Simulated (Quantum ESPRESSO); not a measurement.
# Angle-resolved view of bilayer H-MoS2, part 5 of 6

How far below the vacuum do the levels of bilayer H-MoS2 lie, and where along the normal do they sit?

What experiments report for this system:
- Band energy, splitting of the two upper valence bands at Gamma (interlayer coupling of S pz): 720 meV (static ARPES, 80 eV photons; epitaxial bilayer on Ag(111); 70 K; Bilayer supported on metallic Ag(111), not freestanding). “Momentum-resolved linear dichroism in bilayer MoS2”, 2019, arxiv:1910.01848.
- Spin–orbit splitting, A-B exciton energy separation at K, 2H bilayer (includes interlayer coupling): 180 meV (photoluminescence; exfoliated natural bilayer encapsulated in hBN; 5 K; exciton energy difference including interlayer coupling, not pure spin-orbit splitting; disagrees with the paper's quoted A and B energies (140 meV)). “The optical response of artificially twisted MoS2 bilayers”, 2021, pmc:8382769.
- Band energy, upper valence subband at Gamma (VB maximum), binding energy against Fermi level (approximate): 1.3 eV (ARPES; MBE-grown, nominal 1.4 ML, bilayer growth on graphene/Ir(111); 20 K; Mixed-thickness sample (1.4 ML total coverage); relative to the substrate-dependent Fermi level). “Narrow photoluminescence peak of epitaxial MoS2 on graphene/Ir(111)”, 2018, arxiv:1809.01886.

Quantum ESPRESSO 7.5; DFT, PBEsol, plane waves, ultrasoft GBRV pseudopotentials, scalar-relativistic (the session's first sound run).

So far, gap on the k-mesh (eV): step 3 (relaxing the atoms) 0.912.

### Step 7. With spin–orbit coupling: self-consistent run

This step: DFT, PBEsol, plane waves, norm-conserving PseudoDojo pseudopotentials, with spin-orbit coupling (Quantum ESPRESSO 7.5).

Spin–orbit coupling splits and shifts levels of heavy atoms, so the bands are solved again with spinors.

Input file scf.in:

```
&control
  calculation = 'scf'
  prefix = 'pes'
  outdir = './tmp'
  pseudo_dir = './pp'
  tprnfor = .true.
/
&system
  ibrav = 0
  nat = 6
  ntyp = 2
  ecutwfc = 80.0
  ecutrho = 320.0
  occupations = 'smearing'
  nbnd = 68
  smearing = 'fd'
  degauss = 0.00147
  noncolin = .true.
  lspinorb = .true.
/
&electrons
  conv_thr = 3.6e-08
  mixing_beta = 0.3
  electron_maxstep = 120
  mixing_mode = 'local-TF'
/
ATOMIC_SPECIES
S 32.0600 S.upf
Mo 95.9500 Mo.upf
CELL_PARAMETERS angstrom
 3.168999940 0.000000000 0.000000000
 -1.584499970 2.744433170 0.000000000
 0.000000000 0.000000000 24.292295430
ATOMIC_POSITIONS crystal
S 0.333333330 0.666666670 0.684242160
Mo 0.666666670 0.333333330 0.620724500
S 0.333333330 0.666666670 0.557213620
S 0.666666670 0.333333330 0.442786380
Mo 0.333333330 0.666666670 0.379275500
S 0.666666670 0.333333330 0.315757840
K_POINTS automatic
12 12 1 0 0 0
```

The run is started by

```sh
$ OMP_NUM_THREADS=1 mpirun -n 4 pw.x -nk 4 -in scf.in > scf.out
```

The log of the run:

```text
[banner, memory and clock lines left out]
Program PWSCF v.7.5 starts

          URL

     Message from routine setup:
     using ibrav=0 with symmetry is DISCOURAGED, use correct ibrav instead

     G-vector sticks info

     bravais-lattice index     =            0
     lattice parameter (alat)  =       5.9885  a.u.
     unit-cell volume          =    1425.7391 (a.u.)^3
     number of atoms/cell      =            6
     number of atomic types    =            2
     number of electrons       =        52.00
     number of Kohn-Sham states=           68
     kinetic-energy cutoff     =      80.0000  Ry
     charge density cutoff     =     320.0000  Ry
     scf convergence threshold =      3.6E-08
     mixing beta               =       0.3000
     number of iterations used =            8  local-TF  mixing
     Exchange-correlation= PBESOL
                           (   1   4  10   8   0   0   0)
     Non magnetic calculation with spin-orbit

     celldm(1)=   5.988542  celldm(2)=   0.000000  celldm(3)=   0.000000
     celldm(4)=   0.000000  celldm(5)=   0.000000  celldm(6)=   0.000000

     crystal axes: (cart. coord. in units of alat)
               a(1) = (   1.000000   0.000000   0.000000 )
               a(2) = (  -0.500000   0.866025   0.000000 )
               a(3) = (   0.000000   0.000000   7.665603 )

     reciprocal axes: (cart. coord. in units 2 pi/alat)
               b(1) = (  1.000000  0.577351 -0.000000 )
               b(2) = (  0.000000  1.154701  0.000000 )
               b(3) = (  0.000000 -0.000000  0.130453 )

     PseudoPot. # 1 for S  read from file:
     ./pp/S.upf
     Pseudo is Norm-conserving + core correction, Zval =  6.0
     Generated using ONCVPSP code by D. R. Hamann
     Using radial grid of 1146 points, 10 beta functions with:
                l(1) =   0
                l(2) =   0
                l(3) =   1
                l(4) =   1
                l(5) =   1
                l(6) =   1
                l(7) =   2
                l(8) =   2
                l(9) =   2
               l(10) =   2

     PseudoPot. # 2 for Mo read from file:
     ./pp/Mo.upf
     Pseudo is Norm-conserving + core correction, Zval = 14.0
     Generated using ONCVPSP code by D. R. Hamann
     Using radial grid of 1640 points, 10 beta functions with:
                l(1) =   0
                l(2) =   0
                l(3) =   1
                l(4) =   1
                l(5) =   1
                l(6) =   1
                l(7) =   2
                l(8) =   2
                l(9) =   2
               l(10) =   2

     atomic species   valence    mass     pseudopotential
     S                 6.00    32.06000     S ( 1.00)
     Mo               14.00    95.95000     Mo( 1.00)

     12 Sym. Ops., with inversion, found

   Cartesian axes

     site n.     atom                  positions (alat units)
         1        S      tau(   1) = (  -0.0000000   0.5773500   5.2451288  )
         2        Mo     tau(   2) = (   0.5000000   0.2886750   4.7582276  )
         3        S      tau(   3) = (  -0.0000000   0.5773500   4.2713784  )
         4        S      tau(   4) = (   0.5000000   0.2886750   3.3942246  )
         5        Mo     tau(   5) = (  -0.0000000   0.5773500   2.9073754  )
         6        S      tau(   6) = (   0.5000000   0.2886750   2.4204742  )

     number of k points=    19  Fermi-Dirac smearing, width (Ry)=  0.0015
                       cart. coord. in units 2pi/alat
        k(    1) = (   0.0000000   0.0000000   0.0000000), wk =   0.0069444
        k(    2) = (   0.0000000   0.0962251   0.0000000), wk =   0.0416667
        k(    3) = (   0.0000000   0.1924502   0.0000000), wk =   0.0416667
        k(    4) = (   0.0000000   0.2886753   0.0000000), wk =   0.0416667
        k(    5) = (   0.0000000   0.3849004   0.0000000), wk =   0.0416667
        k(    6) = (   0.0000000   0.4811254   0.0000000), wk =   0.0416667
        k(    7) = (   0.0000000  -0.5773505   0.0000000), wk =   0.0208333
        k(    8) = (   0.0833333   0.1443376   0.0000000), wk =   0.0416667
        k(    9) = (   0.0833333   0.2405627   0.0000000), wk =   0.0833333
        k(   10) = (   0.0833333   0.3367878   0.0000000), wk =   0.0833333
        k(   11) = (   0.0833333   0.4330129   0.0000000), wk =   0.0833333
        k(   12) = (   0.0833333   0.5292380   0.0000000), wk =   0.0833333
        k(   13) = (   0.1666667   0.2886753   0.0000000), wk =   0.0416667
        k(   14) = (   0.1666667   0.3849004   0.0000000), wk =   0.0833333
        k(   15) = (   0.1666667   0.4811254   0.0000000), wk =   0.0833333
        k(   16) = (   0.1666667   0.5773505   0.0000000), wk =   0.0416667
        k(   17) = (   0.2500000   0.4330129   0.0000000), wk =   0.0416667
        k(   18) = (   0.2500000   0.5292380   0.0000000), wk =   0.0833333
        k(   19) = (   0.3333333   0.5773505   0.0000000), wk =   0.0138889

     Dense  grid:   137625 G-vectors     FFT dimensions: (  36,  36, 270)

     Initial potential from superposition of free atoms

     starting charge      51.9973, renormalised to      52.0000

     negative rho (up, down):  2.730E-05 0.000E+00
     Starting wfcs are   72 randomized atomic wfcs

     per-process dynamical memory:   420.5 Mb

     Self-consistent Calculation

     iteration #  1     ecut=    80.00 Ry     beta= 0.30
     Davidson diagonalization with overlap
     ethr =  1.00E-02,  avg # of iterations =  3.2

     total energy              =    -369.67592094 Ry
     estimated scf accuracy    <       0.80035291 Ry

     iteration #  2     ecut=    80.00 Ry     beta= 0.30
     Davidson diagonalization with overlap
     ethr =  1.54E-03,  avg # of iterations =  1.3

     total energy              =    -369.58924032 Ry
     estimated scf accuracy    <       0.33322554 Ry

     iteration #  3     ecut=    80.00 Ry     beta= 0.30
     Davidson diagonalization with overlap
     ethr =  6.41E-04,  avg # of iterations =  2.1

     total energy              =    -369.63998133 Ry
     estimated scf accuracy    <       0.03771102 Ry

     iteration #  4     ecut=    80.00 Ry     beta= 0.30
     Davidson diagonalization with overlap
     ethr =  7.25E-05,  avg # of iterations =  2.1

     total energy              =    -369.63710240 Ry
     estimated scf accuracy    <       0.02572090 Ry

     iteration #  5     ecut=    80.00 Ry     beta= 0.30
     Davidson diagonalization with overlap
     ethr =  4.95E-05,  avg # of iterations =  2.0

     total energy              =    -369.63868814 Ry
     estimated scf accuracy    <       0.00368791 Ry

[...]
iteration #  8     ecut=    80.00 Ry     beta= 0.30
     Davidson diagonalization with overlap
     ethr =  9.98E-07,  avg # of iterations =  2.3

     total energy              =    -369.63916532 Ry
     estimated scf accuracy    <       0.00107077 Ry

     iteration #  9     ecut=    80.00 Ry     beta= 0.30
     Davidson diagonalization with overlap
     ethr =  9.98E-07,  avg # of iterations =  2.0

     total energy              =    -369.63932428 Ry
     estimated scf accuracy    <       0.00012810 Ry

     iteration # 10     ecut=    80.00 Ry     beta= 0.30
     Davidson diagonalization with overlap
     ethr =  2.46E-07,  avg # of iterations =  2.0

     negative rho (up, down):  4.238E-05 0.000E+00

     total energy              =    -369.63935769 Ry
     estimated scf accuracy    <       0.00007131 Ry

     iteration # 11     ecut=    80.00 Ry     beta= 0.30
     Davidson diagonalization with overlap
     ethr =  1.37E-07,  avg # of iterations =  2.0

     negative rho (up, down):  5.852E-05 0.000E+00

     total energy              =    -369.63936976 Ry
     estimated scf accuracy    <       0.00002067 Ry

     iteration # 12     ecut=    80.00 Ry     beta= 0.30
     Davidson diagonalization with overlap
     ethr =  3.97E-08,  avg # of iterations =  2.0

     negative rho (up, down):  4.745E-05 0.000E+00

     total energy              =    -369.63938224 Ry
     estimated scf accuracy    <       0.00000444 Ry

     iteration # 13     ecut=    80.00 Ry     beta= 0.30
     Davidson diagonalization with overlap
     ethr =  8.55E-09,  avg # of iterations =  2.2

     negative rho (up, down):  3.077E-05 0.000E+00

     total energy              =    -369.63938284 Ry
     estimated scf accuracy    <       0.00000090 Ry

     iteration # 14     ecut=    80.00 Ry     beta= 0.30
     Davidson diagonalization with overlap
     ethr =  1.74E-09,  avg # of iterations =  1.1

     negative rho (up, down):  1.369E-05 0.000E+00

     total energy              =    -369.63938274 Ry
     estimated scf accuracy    <       0.00000053 Ry

     iteration # 15     ecut=    80.00 Ry     beta= 0.30
     Davidson diagonalization with overlap
     ethr =  1.02E-09,  avg # of iterations =  2.2

     negative rho (up, down):  2.314E-05 0.000E+00

     total energy              =    -369.63938289 Ry
     estimated scf accuracy    <       0.00000013 Ry

     iteration # 16     ecut=    80.00 Ry     beta= 0.30
     Davidson diagonalization with overlap
     ethr =  2.44E-10,  avg # of iterations =  2.0

     End of self-consistent calculation

          k = 0.0000 0.0000 0.0000 ( 17357 PWs)   bands (ev):

   -58.4674 -58.4674 -58.4674 -58.4674 -34.2405 -34.2405 -34.2405 -34.2405
   -31.8076 -31.8076 -31.8076 -31.8076 -31.6445 -31.6445 -31.6445 -31.6445
   -12.0980 -12.0980 -11.8624 -11.8624 -10.7382 -10.7382 -10.3854 -10.3854
    -3.9206  -3.9206  -3.1787  -3.1787  -0.5255  -0.5255  -0.5137  -0.5137
    -0.4654  -0.4654  -0.4491  -0.4491  -0.1453  -0.1453   0.6045   0.6045
     0.6473   0.6473   0.6884   0.6884   0.7322   0.7322   1.1603   1.1603
     2.1078   2.1078   2.9895   2.9895   4.9798   4.9798   5.0099   5.0099
     5.0552   5.0552   5.0910   5.0910   5.2895   5.2895   5.2954   5.2954
     5.4343   5.4343   5.4346   5.4346

          k = 0.0000 0.0962 0.0000 ( 17321 PWs)   bands (ev):

   -58.4647 -58.4647 -58.4647 -58.4647 -34.2478 -34.2478 -34.2478 -34.2478
   -31.8108 -31.8108 -31.8107 -31.8107 -31.6625 -31.6625 -31.6625 -31.6625
   -11.9918 -11.9918 -11.7572 -11.7572 -10.6905 -10.6905 -10.3487 -10.3487
    -3.8053  -3.8053  -3.0648  -3.0648  -0.7323  -0.7323  -0.7123  -0.7123
    -0.4675  -0.4675  -0.3792  -0.3792  -0.3624  -0.3624   0.1962   0.1962
     0.4811   0.4811   0.5224   0.5224   0.8782   0.8782   1.4172   1.4172
     2.0831   2.0831   2.7775   2.7775   4.9021   4.9021   4.9242   4.9242
     5.0918   5.0918   5.1055   5.1055   5.1550   5.1550   5.2437   5.2437
     5.2638   5.2638   5.3401   5.3401

          k = 0.0000 0.1925 0.0000 ( 17283 PWs)   bands (ev):

[...]
5.6253   5.6253   5.7278   5.7278

          k = 0.0000 0.2887 0.0000 ( 17263 PWs)   bands (ev):

[...]
6.0298   6.0298   6.2140   6.2140

          k = 0.0000 0.3849 0.0000 ( 17231 PWs)   bands (ev):

[...]
6.3129   6.3129   6.5790   6.5790

          k = 0.0000 0.4811 0.0000 ( 17190 PWs)   bands (ev):

[...]
6.4582   6.4582   6.7840   6.7840

          k = 0.0000-0.5774 0.0000 ( 17166 PWs)   bands (ev):

[...]
6.4985   6.4985   6.8474   6.8474

          k = 0.0833 0.1443 0.0000 ( 17313 PWs)   bands (ev):

[...]
5.5604   5.5604   5.6448   5.6448

          k = 0.0833 0.2406 0.0000 ( 17271 PWs)   bands (ev):

[...]
6.0160   6.0160   6.1940   6.1940

          k = 0.0833 0.3368 0.0000 ( 17262 PWs)   bands (ev):

[...]
6.3405   6.3405   6.6415   6.6415

          k = 0.0833 0.4330 0.0000 ( 17194 PWs)   bands (ev):

[...]
6.4180   6.4180   6.8421   6.8421

          k = 0.0833 0.5292 0.0000 ( 17184 PWs)   bands (ev):

[...]
6.4888   6.4888   6.7527   6.7527

          k = 0.1667 0.2887 0.0000 ( 17257 PWs)   bands (ev):

[...]
6.4132   6.4132   6.7294   6.7294

          k = 0.1667 0.3849 0.0000 ( 17241 PWs)   bands (ev):

[...]
6.5805   6.5805   7.0295   7.0295

          k = 0.1667 0.4811 0.0000 ( 17190 PWs)   bands (ev):

[...]
6.5736   6.5736   7.0550   7.0550

          k = 0.1667 0.5774 0.0000 ( 17182 PWs)   bands (ev):

[...]
6.5788   6.5788   6.9883   6.9883

          k = 0.2500 0.4330 0.0000 ( 17209 PWs)   bands (ev):

[...]
6.7538   6.7538   7.2076   7.2076

          k = 0.2500 0.5292 0.0000 ( 17193 PWs)   bands (ev):

[...]
6.9271   6.9271   7.2394   7.2394

          k = 0.3333 0.5774 0.0000 ( 17178 PWs)   bands (ev):

   -58.4216 -58.4216 -58.4216 -58.4216 -34.3834 -34.3834 -34.3568 -34.3568
   -31.9725 -31.9725 -31.9180 -31.9180 -31.8510 -31.8510 -31.8338 -31.8338
    -9.7919  -9.7919  -9.7289  -9.7289  -9.6667  -9.6667  -9.6571  -9.6571
    -3.4021  -3.4021  -3.2584  -3.2584  -2.5487  -2.5487  -2.5138  -2.5138
    -2.0616  -2.0616  -1.8429  -1.8429  -1.4671  -1.4671  -1.4429  -1.4429
    -0.7054  -0.7054  -0.6652  -0.6652   0.2070   0.2070   0.2352   0.2352
     2.0963   2.0963   2.2916   2.2916   3.8967   3.8967   3.8996   3.8996
     4.9494   4.9494   5.6813   5.6813   5.8137   5.8137   5.9418   5.9418
     7.1696   7.1696   7.2517   7.2517

     the Fermi energy is     3.4484 ev

!    total energy              =    -369.63938282 Ry
     estimated scf accuracy    <       0.00000002 Ry
     smearing contrib. (-TS)   =      -0.00000000 Ry
     internal energy E=F+TS    =    -369.63938282 Ry

     The total energy is F=E-TS. E is the sum of the following terms:
     one-electron contribution =   -2673.64357340 Ry
     hartree contribution      =    1343.61377140 Ry
     xc contribution           =     -66.33671663 Ry
     ewald contribution        =    1026.72713579 Ry

     convergence has been achieved in  16 iterations

     Forces acting on atoms (cartesian axes, Ry/au):

     atom    1 type  1   force =     0.00000000    0.00000000    0.00492499
     atom    2 type  2   force =     0.00000000    0.00000000    0.00318199
     atom    3 type  1   force =    -0.00000000   -0.00000000   -0.00131796
     atom    4 type  1   force =     0.00000000    0.00000000    0.00131796
     atom    5 type  2   force =     0.00000000    0.00000000   -0.00318199
     atom    6 type  1   force =    -0.00000000   -0.00000000   -0.00492499

     Total force =     0.008499     Total SCF correction =     0.000428

     XML data file, charge density, pseudopotentials, collected wavefunctions

                                        0.00s GPU  (     257 calls)
```

The job ended after 2.7 min (4 MPI ranks of AMD EPYC 9R45, shared host).

This step gave:

```yaml
free_energy: -5029.2000 eV
fermi_energy: 3.448 eV
gap_on_the_k_mesh: 0.9072 eV
```

### Step 8. With spin–orbit coupling: planar potential

pp.x writes the bare plus Hartree potential and average.x takes its planar mean, whose flat part in the vacuum is the vacuum level.

Input file pp.in:

```
&inputpp
  prefix = 'pes'
  outdir = './tmp'
  filplot = 'v.dat'
  plot_num = 11
/
```

Input file average.in:

```
1
v.dat
1.0
400
3
3.779
```

The run is started by

```sh
$ OMP_NUM_THREADS=1 pp.x -in pp.in > pp.out
$ OMP_NUM_THREADS=1 average.x < average.in > average.out
```

The log of the run:

```text
[banner, memory and clock lines left out]
Program POST-PROC v.7.5 starts

          URL

     ./tmp/pes.save/

     IMPORTANT: XC functional enforced from input :
     Exchange-correlation= PBESOL
                           (   1   4  10   8   0   0   0)
     Any further DFT definition will be discarded
     Please, verify this is what you really want

     G-vector sticks info

     Calling punch_plot, plot_num =  11
     Writing data to file  v.dat
     Message from routine chdens:
     namelist plot not found or invalid, exiting
```

The job ended after 2.4 s (1 MPI rank).

Numbers from this step:

- ionisation potential, upper face: 5.245 eV
- upper vacuum level less the lowest empty level (Kohn–Sham affinity): 4.337 eV
- ionisation potential, lower face: 5.245 eV

The planar mean, electrostatic potential oscillates, so the rows of the table below give means over windows of 1.91 Å about each position, cut where the curve ends. Its maxima inside the range that stand out by 2 % of the span (Å: eV): 8.3: -6.65, 10.1: -6.64, 12.1: 4.03, 14.2: -6.64, 16.0: -6.65. Its minima: 7.7: -14.5, 9.2: -32.5, 10.7: -14.5, 13.5: -14.5, 15.1: -32.5, 16.6: -14.5.

From the valence-band maximum. Table of planar mean, electrostatic potential by z; means over each step:

```tsv
z (Å)	planar mean, electrostatic potential (eV)
0.95	5.24
2.86	5.24
4.77	5.23
6.68	-0.308
8.59	-17.2
10.50	-10.0
12.41	0.125
14.32	-16.5
16.23	-11.7
18.14	3.83
20.05	5.24
21.96	5.24
23.87	5.24
```

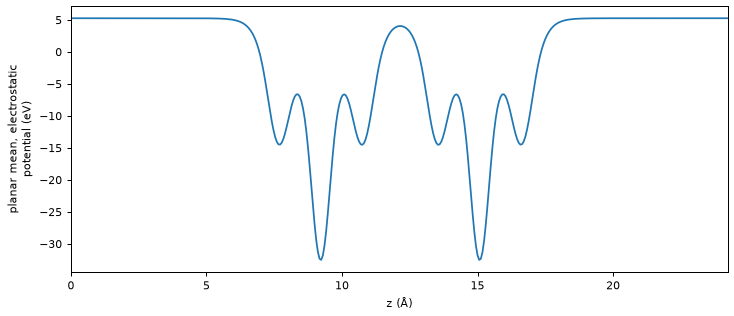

Planar mean, electrostatic potential against z.

(Continued in part 6 of 6.)

[Logs are printed without paths, hosts, clocks, repeated set-up lines and the standing remarks that a program may print on its own settings, such as how far it seeks lower states.]

[Hosts, paths, dates, database ids (printed as entryN), source tags and the programs' standing remarks are cut or masked in the printed files.]

[Maps of the electrostatic potential energy from the unnamed code leave out the sawtooth potential of an applied field or a dipole correction, so their vacuum need not be flat; work functions include it.]
